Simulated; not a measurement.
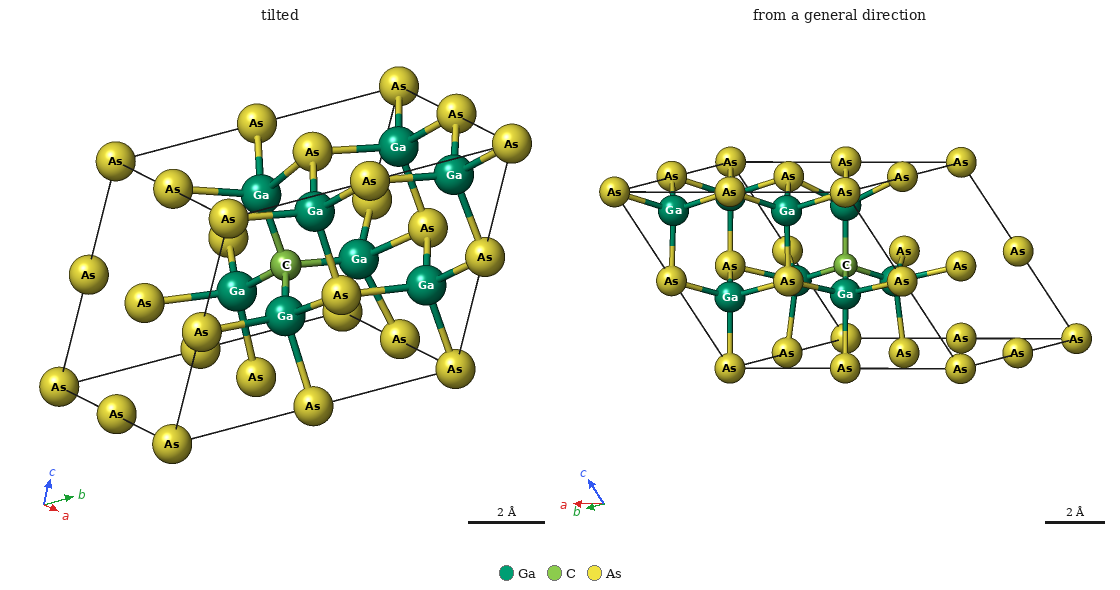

Ball-and-stick drawing of the structure, looking slightly off an axis and from a general direction. Lines trace the edges of the supercell. The host is GaAs, in a cell of 16 sites, and the cell is neutral.

Question: How does this supercell depart from the perfect host?

Answer: Carbon on an arsenic site (a substitutional impurity). It is bonded to four Ga in a tetrahedral arrangement at about 2.1 Å.

Electronic-structure method: DFT LDA, scalar-relativistic, plane waves, PAW. Parameters: a cutoff energy of 420 eV, k-point mesh 3×3×3, Gaussian smearing of 0.02 eV, collinear spins.

Question: Does the defective cell carry a moment?

Answer: No net moment in this solution; with an odd number of electrons that comes from partly filled bands.

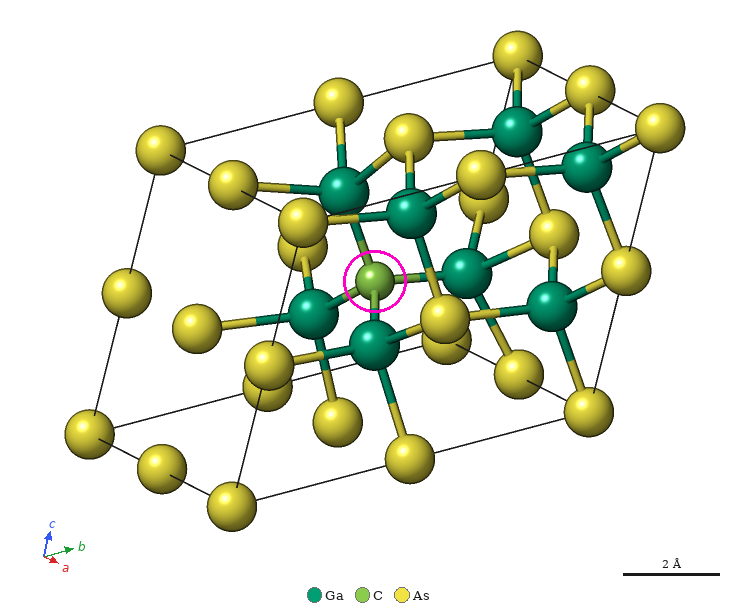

The same cell with a ring at the defect's site.

The atoms were relaxed in the host's cell with DFT LDA, scalar-relativistic, plane waves, PAW.

Cost: the LDA relaxation behind this (16 atoms in its input) took 12 min of wall time on 4 threads of Intel Xeon at 2.7 GHz, with a peak memory of 1.8 GiB. The machine was shared, and the program was a development build.
